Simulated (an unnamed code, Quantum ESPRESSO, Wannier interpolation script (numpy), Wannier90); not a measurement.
# Do two codes agree on the Hall response of FeCo?, part 2 of 2

Aim: run one cell of FeCo through two programs and see how far the Hall conductivities agree.

unnamed code, and Quantum ESPRESSO with Wannier90; PBE, plane waves, spinors with spin–orbit coupling; Wannier interpolation.

So far, Hall vector (S/cm): step 4 (Berry-phase sums) -144.

### Step 8. Wannier90

Level of this step: PBE plane-wave DFT on spinors with spin-orbit coupling, PseudoDojo norm-conserving fully relativistic potentials; Wannier functions (Wannier90).

The subspace is chosen for smoothness across the zone with the frozen states kept; with no localisation steps the functions are the projections of the trial orbitals on that subspace.

File w.win:

```
num_wann = 36
num_bands = 74
exclude_bands = 1-16
dis_win_max = 68.37
dis_froz_max = 21.41
dis_num_iter = 100
dis_conv_tol = 1e-7
dis_mix_ratio = 0.8
num_iter = 0
conv_tol = 1e-6
conv_window = 4
num_print_cycles = 50
guiding_centres = true
spinors = true
spn_formatted = true
write_u_matrices = true
begin projections
f=0.500000,0.500000,0.500000:s;p;d
f=0.000000,0.000000,0.000000:s;p;d
end projections
begin unit_cell_cart
ang
 2.85700000 0.00000000 0.00000000
 0.00000000 2.85700000 0.00000000
 0.00000000 0.00000000 2.85700000
end unit_cell_cart
begin atoms_frac
Fe 0.50000000 0.50000000 0.50000000
Co 0.00000000 0.00000000 0.00000000
end atoms_frac
mp_grid = 5 5 5
begin kpoints
 0.0000000000 0.0000000000 0.0000000000
 0.0000000000 0.0000000000 0.2000000000
 0.0000000000 0.0000000000 0.4000000000
 ... (the rest of the uniform mesh)
end kpoints
```

Run with:

```console
OMP_NUM_THREADS=1 mpirun -n 8 wannier90.x w > wannier90.out
```

The log of the run:

```text
[excerpt: banners, tables of k-points and intermediate centres left out]
                                    SYSTEM
                                    ------
                              Lattice Vectors (Ang)
                    a_1     2.857000   0.000000   0.000000
                    a_2     0.000000   2.857000   0.000000
                    a_3     0.000000   0.000000   2.857000
                   Unit Cell Volume:      23.32012  (Ang^3)
                        Reciprocal-Space Vectors (Ang^-1)
                    b_1     2.199225   0.000000   0.000000
[...]
 All done: wannier90 exiting
```

This step gave:

| Quantity | Value |
| --- | --- |
| gauge-invariant spread | 19.67 Å² |
| diagonal spread | 3.08e-6 Å² |
| off-diagonal spread | 16.38 Å² |
| total spread | 36.05 Å² |

Interpolated by postw90 (geninterp) along a path through the zone, the model misses the run's bands near the Fermi energy by 8.3 meV r.m.s. (85 meV at most).

### Step 9. Interpolation on dense meshes

The same sums are made on Wannier90's model.

A script takes Wannier90's subspace and gauge as they are, with no iterations of its own, and reads the exact spin matrices. Pairs of states closer than 0.02 eV are damped in the spin and orbital sums (the key broadening serves the optics alone). Meshes are rounded to multiples of the Wannier mesh, and the results are averaged over the point group, which imposes its zeros and equalities. The key l_leaves_out drops the listed p shells from the orbital operator. Vectors are given as (σ_yz, σ_zx, σ_xy). The axis is that of the majority spin, which the programs print as a positive magnetization (up less down electrons); the magnetic moment of electrons points against their spin, so papers that count along it give the other sign.

File berry.in:

```
seed = w
model = wannier90
reduce_mesh = true
fermi_energy = 18.41455
temperature = 300
threads = 8
electrons = 17
moments = 1.658 1.658 1.658  1.052 1.052 1.052
meshes = 35 35 35  75 75 75  110 110 110
outer_window = 9.12 68.37
frozen_window = 9.12 21.41
l_leaves_out = 2 5  # p shells of the metals
broadening = 0.2
plane = -0.5 -0.0 -0.5  1 0 0  0 0 1
plane_points = 61
node_window = 0.2
node_mesh = 14
```

Run with:

```console
python berry.py berry.in
```

The log of the run:

```text
Wannier interpolation of Berry-phase quantities

 bands 74, functions 36, k-points 125 (5 5 5), neighbours 6
 states in the outer window: 64 to 73; frozen: 20 to 24
 subspace: Omega_I = 19.6681 A^2 [...]; least singular value of the projections 2.53e-01; [...]; share on the trial orbitals 0.9804
 total spread 36.0490 A^2
   n      centre (A)                     spread (A^2)
   1    1.4285    1.4285    1.4285     1.6651
   2    1.4285    1.4285    1.4285     1.6877
   3    1.4285    1.4285    1.4285     1.5966
   4    1.4285    1.4285    1.4285     1.6213
   5    1.4285    1.4285    1.4285     1.5966
   6    1.4285    1.4285    1.4285     1.6212
[...]
sums are averaged over 12 operations of the point group (6 with time reversal)
 Fermi level of the model for 17 electrons at 300 K: 18.4167 eV (+2 meV from the typed one)
 model ready after 11 s

 anomalous Hall conductivity at the Fermi level (S/cm)
   mesh            T = 0: yz          zx          xy    |  T: yz          zx          xy       seconds   points summed
   35   35   35       -122.8      -122.8      -122.8  |      -131.1      -131.1      -131.1      15.1     42875
   75   75   75       -138.2      -138.2      -138.2  |      -130.1      -130.1      -130.1      15.2     43000
  110  110  110       -145.8      -145.8      -145.8  |      -141.6      -141.6      -141.6      44.4    128000
 mesh 35 35 35: spin Hall z:xy x:yz y:zx     446.1     446.1     446.1; orbital    1651.2    1651.2    1651.2; Nernst  -0.117  -0.117  -0.117
 mesh 75 75 75: spin Hall z:xy x:yz y:zx     389.3     389.3     389.3; orbital    1637.4    1637.4    1637.4; Nernst  -0.187  -0.187  -0.187
 mesh 110 110 110: spin Hall z:xy x:yz y:zx     419.4     419.4     419.4; orbital    1650.7    1650.7    1650.7; Nernst  -0.146  -0.146  -0.146
 largest part removed by the averaging on the shifted mesh 35 35 35 (noise of model and mesh): ahc 14, shc 90, ohc 37

 at the Fermi level, T = 300 K: states below 17.000, density of states 1.258 /eV a cell
 anomalous Nernst conductivity yz zx xy (A/(m K)):    -0.146    -0.146    -0.146
 plasma energies xx yy zz (eV):    6.287    6.287    6.287
 spin moment of the model (muB):    2.663    2.663    2.663
 orbital moment about the atoms (muB):   0.0844   0.0844   0.0844
 spin Hall conductivity ((hbar/e) S/cm); rows current, columns field
   x         0.0     -188.5      188.5
           229.2       29.5      419.4
          -229.2     -419.4      -29.5
   y       -29.5     -229.2     -419.4
           188.5        0.0     -188.5
           419.4      229.2       29.5
   z        29.5      419.4      229.2
          -419.4      -29.5     -229.2
          -188.5      188.5        0.0
 orbital (atom-centred) Hall conductivity ((hbar/e) S/cm); rows current, columns field
   x         0.0      -10.7       10.7
            -1.3       -0.2     1650.7
             1.3    -1650.7        0.2
   y         0.2        1.3    -1650.7
            10.7        0.0      -10.7
          1650.7       -1.3       -0.2
   z        -0.2     1650.7       -1.3
         -1650.7        0.2        1.3
           -10.7       10.7        0.0
[...]
curvature map on 61 x 61 points: largest |Omega| x y z (A^2)       43.4        4.2       43.4

 touching points of neighbouring bands within 0.2 eV: 12 found (5 s; the search isn't exhaustive)
    k (fractional)              lower band  E-EF (eV)  Chern number
  -0.1031   0.0000  -0.3092       19       0.200 line or unresolved
   0.0000  -0.1031  -0.3092       19       0.200 line or unresolved
  -0.1031  -0.3092   0.0000       19       0.200 line or unresolved
   0.0000  -0.3092  -0.1031       19       0.200 line or unresolved
  -0.3092   0.0000  -0.1031       19       0.200 line or unresolved
  -0.3092  -0.1031   0.0000       19       0.200 line or unresolved
   0.3578   0.0617   0.0617       19       0.109 line or unresolved
   0.0617   0.3578   0.0617       19       0.109 line or unresolved
   0.0617   0.0617   0.3578       19       0.109 line or unresolved
  -0.0092   0.0096   0.4427       20      -0.181       +1
   0.4427  -0.0092   0.0096       20      -0.181       +1
  -0.0092   0.4427   0.0096       20      -0.181       +1

 done after 99 s
```

Run time: 99 s. Hardware: 8 threads; peak memory 0.61 GiB.

The model follows the run's bands within 1.5 eV of the Fermi energy to 8.3 meV r.m.s. and 85 meV at worst, inside the 50 and 400 meV that were set as limits.

On the meshes from coarse to fine the Hall conductivity along the spin axis at 300 K reads -227, -225 and -245 S/cm. The last step changes it by about 8 %.

### Step 10. The two chains compared

Potentials: norm-conserving in the unnamed code, norm-conserving in Quantum ESPRESSO (the same PseudoDojo files). Cutoffs 1040 and 1115.7 eV, self-consistent meshes 7×7×7 and 7×7×7, smearing 0.05 and 0.05 eV.

```
                                              quantity   unnamed  Quantum ESPRESSO
          Hall conductivity along the spin axis (S/cm)      -250              -245
     Nernst conductivity along the spin axis (A/(m K))     -0.26             -0.25
miss along the path near the Fermi energy, r.m.s. (eV)  0.005352            0.0083
```

The runs together, line yz. Table of anomalous Hall conductivity, yz by shift of the Fermi energy, zero at the neutral filling:

```
shift of the Fermi energy (eV)  unnamed (S/cm)  Quantum ESPRESSO (S/cm)
                         -1.50            448                      448
                         -1.25           -276                     -254
                         -1.00           -283                     -232
                         -0.75           -183                     -183
                         -0.50          -73.5                    -75.5
                         -0.25           -126                     -124
                          0.00           -144                     -142
                          0.25           42.3                     40.2
                          0.50           -490                     -485
                          0.75           13.1                     99.6
                          1.00           24.2                     -6.6
                          1.25          -32.8                    -68.1
                          1.50          -31.6                      -32
```

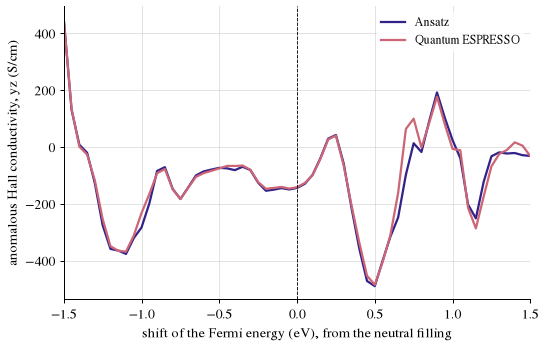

Anomalous Hall conductivity, yz, plotted against shift of the Fermi energy.

### Step 11. Size in conductance quanta

The volume an atom is 11.66 Å³, and its cube root, d = 2.27 Å, serves as a length scale. One conductance quantum over that length gives (e²/h)/d = 3.874×10⁻⁵ S / 2.27×10⁻⁸ cm = 1707 S/cm. The computed -245 S/cm is -0.14 of that. For a sample with a resistivity of 50 μΩ cm (σ = 2×10⁴ S/cm, a value assumed for the example) the Hall angle would be -245/20000 = -1.2 %.

### Step 12. What came out

| Quantity | Value |
| --- | --- |
| Hall conductivity along the spin axis, the unnamed code | -250 S/cm |
| Hall conductivity along the spin axis, Quantum ESPRESSO | -245 S/cm |

The Hall conductivities, -250 and -245, differ by 2 % of the larger, which lies inside the last mesh step of the sums (20), so no difference between the programs is shown. A shift of the Fermi energy by ±0.1 eV moves the largest component of the unnamed-code model between -150 and -98 S/cm. Leaving out the off-diagonal position elements (the tight-binding limit) moves the Hall vector by 1.8 %. The Nernst value follows the slope of the Hall curve: the Mott formula on that slope gives -0.25 A/(m K) against -0.26 from the full integral. Over the scan the two curves (yz) lie furthest apart at a shift of 0.70 eV (-97.4 against 63.6), which is 33 % of the larger curve's peak. Both models are summed by one script on like meshes, so this tests the states and the Wannier functions, not the sum. The spin operators differ too: projected for the unnamed code, exact for Quantum ESPRESSO. postw90, at 0 K, on coarse meshes and at the typed Fermi energy, gives a Hall vector of (-140, -140, -140) S/cm on 25×25×25; sums at 0 K on such meshes scatter, so these are rough checks. The self-consistent runs give net moments of 4.55 and 4.56 μB a cell. No headline spin Hall value is taken, since the listed components don't have their spin along these moments. Only the intrinsic part is computed; wherever there are carriers, scattering adds side-jump and skew parts of either sign. The typed magnetic state was kept; it was not shown to be the lowest, and a real sample may order otherwise.

[Logs and program files are shortened in this print: banners, set-up blocks, solver, clock and traceback lines can be left out without a mark of their own.]

[Logs are printed without paths, hosts, clocks, repeated set-up lines and the standing remarks that a program may print on its own settings, such as how far it seeks lower states.]

[Hosts, paths, dates, database ids (printed as entryN), source tags and the programs' standing remarks are cut or masked in the printed files.]

[Where a cell is said to come from a database of computed structures, the database is the Materials Project.]

[Lattice constants of own cells that a recipe calls measured were typed without a cited source.]

[This study's Quantum ESPRESSO runs used version 7.5.]
